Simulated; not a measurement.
**MgBr− (triplet): PBE, revPBE, r2SCAN, PBE0, B3LYP, wB97X-V, wB97M-V over vertical spin and charge gaps, aug-cc-pVDZ**

How well do these functionals follow the top wave-function level for MgBr− (triplet) over vertical spin and charge gaps?

Method: aug-cc-pVDZ, all electrons in the functionals; program: unnamed code, Gaussian basis.

Plan: PBE, revPBE, r2SCAN, PBE0, B3LYP, wB97X-V, wB97M-V, at charge -1, triplet; charge -1, singlet; charge -1, quintet; charge 0, doublet; charge 0, quartet (not every functional at every point).

25 further runs of the same task are left out: 10 for a known fault of the program, 6 that didn't finish, 9 set aside as unsound or not needed. Runs told in other sessions of the task aren't counted.

### 1 The geometry

The geometry is a PBE0/def2-TZVPD stationary point (not a proven minimum). No spin-orbit coupling is included. The filled d shell of Br may be among the frozen orbitals whatever the setting's name suggests.

2 atoms, charge -1, spin multiplicity 3.

Atoms are counted from 1 here; the program's logs count them from 0.

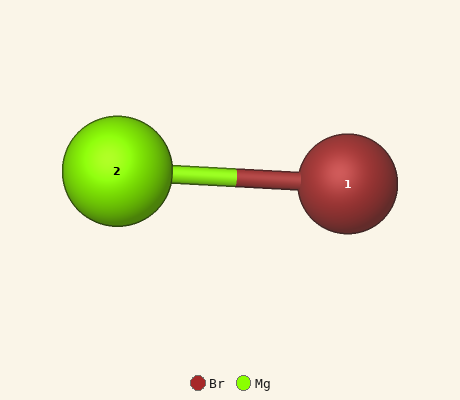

The geometry (bromine red, magnesium green); atoms are numbered from 1 in the order of the file.

Geometry (Å):

```tsv
atom	x (Å)	y (Å)	z (Å)
Br1	0.0000	0.0000	0.0000
Mg2	0.0000	0.0000	2.4749
```

No dispersion term is added; wB97X-V, wB97M-V hold VV10 nonlocal correlation. B3LYP takes the VWN-RPA correlation.

The geometry shown and the zero of energy belong to the point charge -1, triplet. The yardstick, UCCSDT(Q), and other wave-function levels (R restricted, U unrestricted, valence and pair active spaces) come from earlier runs.

### 2 PBE, charge -1, triplet

Contents of in.yaml:

```yaml
crystal:
  periodic: [false, false, false]
  atoms:
    - {symbol: Br, position_ang: [0.000000, 0.000000, 0.000000]}
    - {symbol: Mg, position_ang: [0.000000, 0.000000, 2.474900]}
basis:
  gaussian: {orbitals: aug-cc-pVDZ}
total_charge: -1
magnetization: {spin_polarized: true, initial_magnetization: 2}
hamiltonian: {xc: {name: PBE}}
output: {orbitals: {seedname: orbitals}}
```

Run with:

```sh
$ dft run in.yaml --threads 1 --pin off --events-out ev --progress --plain --max-ram 2393MiB
```

Standard output, cut to the lines that bear on the results:

```text
Functional definition: PBE
  name "PBE"
  cite "Perdew, Burke & Ernzerhof, Phys. Rev. Lett. 77, 3865 (1996) doi:10.1103/PhysRevLett.77.3865"
  parent pbe
[...]
768 factors; their error is unknown
[...]
mean field -75477.57936252 eV, -2773.7498810317 hartree, gradient 6.2e-6 eV, S^2 2.000647; 10 other end points of the search recorded, 0 dependent functions left out
reference -75477.57940528 eV, -2773.7498826033 hartree; 25, 23 occupied and 38, 40 virtual orbitals, 768 factors
Total energy: -75477.57940528 eV, -2773.7498826033 hartree
```

Wall time 14 s (1 thread of Arm Neoverse V1, shared host).

From the report: ⟨S²⟩ of the determinant 2.001 (pure triplet: 2.00).

### 3 PBE, charge -1, singlet

in.yaml: that of step 2 with these lines changed.

```diff
@@ -8,3 +8,3 @@
 total_charge: -1
-magnetization: {spin_polarized: true, initial_magnetization: 2}
+magnetization: {spin_polarized: true, initial_magnetization: 0}
 hamiltonian: {xc: {name: PBE}}
```

Launched as before.

Standard output, cut to the lines that bear on the results:

```text
Functional definition: PBE
  name "PBE"
  cite "Perdew, Burke & Ernzerhof, Phys. Rev. Lett. 77, 3865 (1996) doi:10.1103/PhysRevLett.77.3865"
  parent pbe
[...]
768 factors; their error is unknown
[...]
mean field -75479.01811553 eV, -2773.8027542297 hartree, gradient 1.4e-5 eV, S^2 0.000000; 1 other end points of the search recorded, 0 dependent functions left out
reference -75479.01814973 eV, -2773.8027554864 hartree; 24, 24 occupied and 39, 39 virtual orbitals, 768 factors
Total energy: -75479.01814973 eV, -2773.8027554864 hartree
```

It took 2.4 s on 1 thread of Arm Neoverse V1, shared host.

From the report: ⟨S²⟩ of the determinant 0.000 (pure singlet: 0.00).

From charge -1, triplet: -1.439 eV.

### 4 PBE, charge -1, quintet

in.yaml: that of step 3 with these lines changed.

```diff
@@ -8,3 +8,3 @@
 total_charge: -1
-magnetization: {spin_polarized: true, initial_magnetization: 0}
+magnetization: {spin_polarized: true, initial_magnetization: 4}
 hamiltonian: {xc: {name: PBE}}
```

The command is unchanged.

Standard output, cut to the lines that bear on the results:

```text
Functional definition: PBE
  name "PBE"
  cite "Perdew, Burke & Ernzerhof, Phys. Rev. Lett. 77, 3865 (1996) doi:10.1103/PhysRevLett.77.3865"
  parent pbe
[...]
768 factors; their error is unknown
[...]
mean field -75472.02396970 eV, -2773.5457241114 hartree, gradient 4.0e-6 eV, S^2 6.001387; 15 other end points of the search recorded, 0 dependent functions left out
reference -75472.02400631 eV, -2773.5457254565 hartree; 26, 22 occupied and 37, 41 virtual orbitals, 768 factors
Total energy: -75472.02400631 eV, -2773.5457254565 hartree
```

Wall time 23 s (1 thread of Arm Neoverse V1, shared host).

From the report: ⟨S²⟩ of the determinant 6.001 (pure quintet: 6.00).

From charge -1, triplet: +5.555 eV.

### 5 PBE, charge 0, doublet

in.yaml: that of step 4 with these lines changed.

```diff
@@ -7,4 +7,3 @@
   gaussian: {orbitals: aug-cc-pVDZ}
-total_charge: -1
-magnetization: {spin_polarized: true, initial_magnetization: 4}
+magnetization: {spin_polarized: true, initial_magnetization: 1}
 hamiltonian: {xc: {name: PBE}}
```

Launched as before.

Standard output, cut to the lines that bear on the results:

```text
Functional definition: PBE
  name "PBE"
  cite "Perdew, Burke & Ernzerhof, Phys. Rev. Lett. 77, 3865 (1996) doi:10.1103/PhysRevLett.77.3865"
  parent pbe
[...]
768 factors; their error is unknown
[...]
mean field -75477.39084667 eV, -2773.7429532019 hartree, gradient 6.5e-5 eV, S^2 0.750746; 0 other end points of the search recorded, 0 dependent functions left out
reference -75477.39088458 eV, -2773.7429545951 hartree; 24, 23 occupied and 39, 40 virtual orbitals, 768 factors
Total energy: -75477.39088458 eV, -2773.7429545951 hartree
```

Run time: 2.4 s. Hardware: 1 thread of Arm Neoverse V1, shared host.

From the report: ⟨S²⟩ of the determinant 0.751 (pure doublet: 0.75).

From charge -1, triplet: +0.189 eV.

### 6 PBE, charge 0, quartet

in.yaml: that of step 5 with these lines changed.

```diff
@@ -7,3 +7,3 @@
   gaussian: {orbitals: aug-cc-pVDZ}
-magnetization: {spin_polarized: true, initial_magnetization: 1}
+magnetization: {spin_polarized: true, initial_magnetization: 3}
 hamiltonian: {xc: {name: PBE}}
```

Launched as before.

Standard output, cut to the lines that bear on the results:

```text
Functional definition: PBE
  name "PBE"
  cite "Perdew, Burke & Ernzerhof, Phys. Rev. Lett. 77, 3865 (1996) doi:10.1103/PhysRevLett.77.3865"
  parent pbe
[...]
768 factors; their error is unknown
[...]
mean field -75471.84543413 eV, -2773.5391630500 hartree, gradient 6.5e-6 eV, S^2 3.751473; 11 other end points of the search recorded, 0 dependent functions left out
reference -75471.84551128 eV, -2773.5391658854 hartree; 25, 22 occupied and 38, 41 virtual orbitals, 768 factors
Total energy: -75471.84551128 eV, -2773.5391658854 hartree
```

Wall time 12 s (1 thread of Arm Neoverse V1, shared host).

From the report: ⟨S²⟩ of the determinant 3.751 (pure quartet: 3.75).

From charge -1, triplet: +5.734 eV.

### 7 revPBE, charge -1, triplet

Contents of in.yaml:

```yaml
crystal:
  periodic: [false, false, false]
  atoms:
    - {symbol: Br, position_ang: [0.000000, 0.000000, 0.000000]}
    - {symbol: Mg, position_ang: [0.000000, 0.000000, 2.474900]}
basis:
  gaussian: {orbitals: aug-cc-pVDZ}
total_charge: -1
magnetization: {spin_polarized: true, initial_magnetization: 2}
hamiltonian: {xc: {name: revPBE}}
```

The command is unchanged.

Standard output, cut to the lines that bear on the results:

```text
Functional definition: revPBE
  name "revPBE"
  cite "Zhang & Yang, Phys. Rev. Lett. 80, 890 (1998) doi:10.1103/PhysRevLett.80.890"
  cite "Perdew, Burke & Ernzerhof, Phys. Rev. Lett. 77, 3865 (1996) doi:10.1103/PhysRevLett.77.3865"
[...]
768 factors; their error is unknown
[...]
mean field -75484.29530725 eV, -2773.9966874485 hartree, gradient 8.6e-6 eV, S^2 2.000697; 10 other end points of the search recorded, 0 dependent functions left out
reference -75484.29536030 eV, -2773.9966893978 hartree; 25, 23 occupied and 38, 40 virtual orbitals, 768 factors
Total energy: -75484.29536030 eV, -2773.9966893978 hartree
```

Wall time 14 s (1 thread of Arm Neoverse V1, shared host).

From the report: ⟨S²⟩ of the determinant 2.001 (pure triplet: 2.00).

### 8 revPBE, charge 0, doublet

in.yaml: that of step 7 with these lines changed.

```diff
@@ -7,4 +7,3 @@
   gaussian: {orbitals: aug-cc-pVDZ}
-total_charge: -1
-magnetization: {spin_polarized: true, initial_magnetization: 2}
+magnetization: {spin_polarized: true, initial_magnetization: 1}
 hamiltonian: {xc: {name: revPBE}}
```

Launched as before.

Standard output, cut to the lines that bear on the results:

```text
Functional definition: revPBE
  name "revPBE"
  cite "Zhang & Yang, Phys. Rev. Lett. 80, 890 (1998) doi:10.1103/PhysRevLett.80.890"
  cite "Perdew, Burke & Ernzerhof, Phys. Rev. Lett. 77, 3865 (1996) doi:10.1103/PhysRevLett.77.3865"
[...]
768 factors; their error is unknown
[...]
mean field -75484.11537573 eV, -2773.9900750870 hartree, gradient 4.3e-5 eV, S^2 0.750764; 0 other end points of the search recorded, 0 dependent functions left out
reference -75484.11542364 eV, -2773.9900768477 hartree; 24, 23 occupied and 39, 40 virtual orbitals, 768 factors
Total energy: -75484.11542364 eV, -2773.9900768477 hartree
```

It took 2.7 s on 1 thread of Arm Neoverse V1, shared host.

From the report: ⟨S²⟩ of the determinant 0.751 (pure doublet: 0.75).

From charge -1, triplet: +0.180 eV.

### 9 r2SCAN, charge -1, triplet

Contents of in.yaml:

```yaml
crystal:
  periodic: [false, false, false]
  atoms:
    - {symbol: Br, position_ang: [0.000000, 0.000000, 0.000000]}
    - {symbol: Mg, position_ang: [0.000000, 0.000000, 2.474900]}
basis:
  gaussian: {orbitals: aug-cc-pVDZ}
total_charge: -1
magnetization: {spin_polarized: true, initial_magnetization: 2}
hamiltonian: {xc: {name: r2SCAN}}
output: {forces: true}
```

The command is unchanged.

Standard output, cut to the lines that bear on the results:

```text
Functional definition: r2SCAN
  name "r2SCAN"
  cite "Furness, Kaplan, Ning, Perdew & Sun, J. Phys. Chem. Lett. 11, 8208 (2020) doi:10.1021/acs.jpclett.0c02405"
  cite "Furness, Kaplan, Ning, Perdew & Sun, J. Phys. Chem. Lett. 11, 9248 (2020) doi:10.1021/acs.jpclett.0c03077"
  parent r2scan
[...]
768 factors; their error is unknown
[...]
mean field -75490.43916686 eV, -2774.2224701245 hartree, gradient 1.9e-5 eV, S^2 2.001151; 11 other end points of the search recorded, 0 dependent functions left out
[...]
reference -75490.43932491 eV, -2774.2224759328 hartree; 25, 23 occupied and 38, 40 virtual orbitals, 768 factors
Total energy: -75490.43932491 eV, -2774.2224759328 hartree
Atom 0 at     0.000000     0.000000     0.000000 Å, force     0.000000    -0.000000    -0.010035 eV/Å
Atom 1 at     0.000000     0.000000     2.474900 Å, force     0.000000     0.000000     0.010035 eV/Å
Dipole moment:     0.000000    -0.000000    -1.190826 e Å
```

It took 40 s on 1 thread of Arm Neoverse V1, shared host.

From the report: ⟨S²⟩ of the determinant 2.001 (pure triplet: 2.00).

### 10 r2SCAN, charge -1, singlet

in.yaml: that of step 9 with these lines changed.

```diff
@@ -8,3 +8,3 @@
 total_charge: -1
-magnetization: {spin_polarized: true, initial_magnetization: 2}
+magnetization: {spin_polarized: true, initial_magnetization: 0}
 hamiltonian: {xc: {name: r2SCAN}}
```

Same command.

Standard output, cut to the lines that bear on the results:

```text
Functional definition: r2SCAN
  name "r2SCAN"
  cite "Furness, Kaplan, Ning, Perdew & Sun, J. Phys. Chem. Lett. 11, 8208 (2020) doi:10.1021/acs.jpclett.0c02405"
  cite "Furness, Kaplan, Ning, Perdew & Sun, J. Phys. Chem. Lett. 11, 9248 (2020) doi:10.1021/acs.jpclett.0c03077"
  parent r2scan
[...]
768 factors; their error is unknown
[...]
mean field -75491.73413037 eV, -2774.2700591557 hartree, gradient 1.2e-5 eV, S^2 0.000000; 2 other end points of the search recorded, 0 dependent functions left out
[...]
reference -75491.73423010 eV, -2774.2700628208 hartree; 24, 24 occupied and 39, 39 virtual orbitals, 768 factors
Total energy: -75491.73423010 eV, -2774.2700628208 hartree
Atom 0 at     0.000000     0.000000     0.000000 Å, force    -0.000000     0.000000    -0.619436 eV/Å
Atom 1 at     0.000000     0.000000     2.474900 Å, force     0.000000     0.000000     0.619436 eV/Å
Dipole moment:     0.000000    -0.000000    -1.266540 e Å
```

It took 8.5 s on 1 thread of Arm Neoverse V1, shared host.

From the report: ⟨S²⟩ of the determinant 0.000 (pure singlet: 0.00).

From charge -1, triplet: -1.295 eV.

### 11 r2SCAN, charge -1, quintet

in.yaml: that of step 10 with these lines changed.

```diff
@@ -8,4 +8,3 @@
 total_charge: -1
-magnetization: {spin_polarized: true, initial_magnetization: 0}
+magnetization: {spin_polarized: true, initial_magnetization: 4}
 hamiltonian: {xc: {name: r2SCAN}}
-output: {forces: true}
```

The command is unchanged.

Standard output, cut to the lines that bear on the results:

```text
Functional definition: r2SCAN
  name "r2SCAN"
  cite "Furness, Kaplan, Ning, Perdew & Sun, J. Phys. Chem. Lett. 11, 8208 (2020) doi:10.1021/acs.jpclett.0c02405"
  cite "Furness, Kaplan, Ning, Perdew & Sun, J. Phys. Chem. Lett. 11, 9248 (2020) doi:10.1021/acs.jpclett.0c03077"
  parent r2scan
[...]
768 factors; their error is unknown
[...]
mean field -75484.85813854 eV, -2774.0173711169 hartree, gradient 6.6e-6 eV, S^2 6.003237; 15 other end points of the search recorded, 0 dependent functions left out
reference -75484.85828437 eV, -2774.0173764760 hartree; 26, 22 occupied and 37, 41 virtual orbitals, 768 factors
Total energy: -75484.85828437 eV, -2774.0173764760 hartree
```

Run time: 76 s. Hardware: 1 thread of Arm Neoverse V1, shared host.

From the report: ⟨S²⟩ of the determinant 6.003 (pure quintet: 6.00).

From charge -1, triplet: +5.581 eV.

### 12 r2SCAN, charge 0, doublet

in.yaml: that of step 11 with these lines changed.

```diff
@@ -7,4 +7,3 @@
   gaussian: {orbitals: aug-cc-pVDZ}
-total_charge: -1
-magnetization: {spin_polarized: true, initial_magnetization: 4}
+magnetization: {spin_polarized: true, initial_magnetization: 1}
 hamiltonian: {xc: {name: r2SCAN}}
```

Same command.

Standard output, cut to the lines that bear on the results:

```text
Functional definition: r2SCAN
  name "r2SCAN"
  cite "Furness, Kaplan, Ning, Perdew & Sun, J. Phys. Chem. Lett. 11, 8208 (2020) doi:10.1021/acs.jpclett.0c02405"
  cite "Furness, Kaplan, Ning, Perdew & Sun, J. Phys. Chem. Lett. 11, 9248 (2020) doi:10.1021/acs.jpclett.0c03077"
  parent r2scan
[...]
768 factors; their error is unknown
[...]
mean field -75490.25468196 eV, -2774.2156904296 hartree, gradient 4.6e-5 eV, S^2 0.751345; 0 other end points of the search recorded, 0 dependent functions left out
reference -75490.25470416 eV, -2774.2156912455 hartree; 24, 23 occupied and 39, 40 virtual orbitals, 768 factors
Total energy: -75490.25470416 eV, -2774.2156912455 hartree
```

Run time: 6.5 s. Hardware: 1 thread of Arm Neoverse V1, shared host.

From the report: ⟨S²⟩ of the determinant 0.751 (pure doublet: 0.75).

From charge -1, triplet: +0.185 eV.

### 13 r2SCAN, charge 0, quartet

in.yaml: that of step 12 with these lines changed.

```diff
@@ -7,3 +7,3 @@
   gaussian: {orbitals: aug-cc-pVDZ}
-magnetization: {spin_polarized: true, initial_magnetization: 1}
+magnetization: {spin_polarized: true, initial_magnetization: 3}
 hamiltonian: {xc: {name: r2SCAN}}
```

The command is unchanged.

Standard output, cut to the lines that bear on the results:

```text
Functional definition: r2SCAN
  name "r2SCAN"
  cite "Furness, Kaplan, Ning, Perdew & Sun, J. Phys. Chem. Lett. 11, 8208 (2020) doi:10.1021/acs.jpclett.0c02405"
  cite "Furness, Kaplan, Ning, Perdew & Sun, J. Phys. Chem. Lett. 11, 9248 (2020) doi:10.1021/acs.jpclett.0c03077"
  parent r2scan
[...]
768 factors; their error is unknown
[...]
mean field -75484.67912232 eV, -2774.0107923920 hartree, gradient 1.5e-5 eV, S^2 3.753311; 12 other end points of the search recorded, 0 dependent functions left out
reference -75484.67917127 eV, -2774.0107941910 hartree; 25, 22 occupied and 38, 41 virtual orbitals, 768 factors
Total energy: -75484.67917127 eV, -2774.0107941910 hartree
```

Run time: 50 s. Hardware: 1 thread of Arm Neoverse V1, shared host.

From the report: ⟨S²⟩ of the determinant 3.753 (pure quartet: 3.75).

From charge -1, triplet: +5.760 eV.

[end of part 1 of 3]
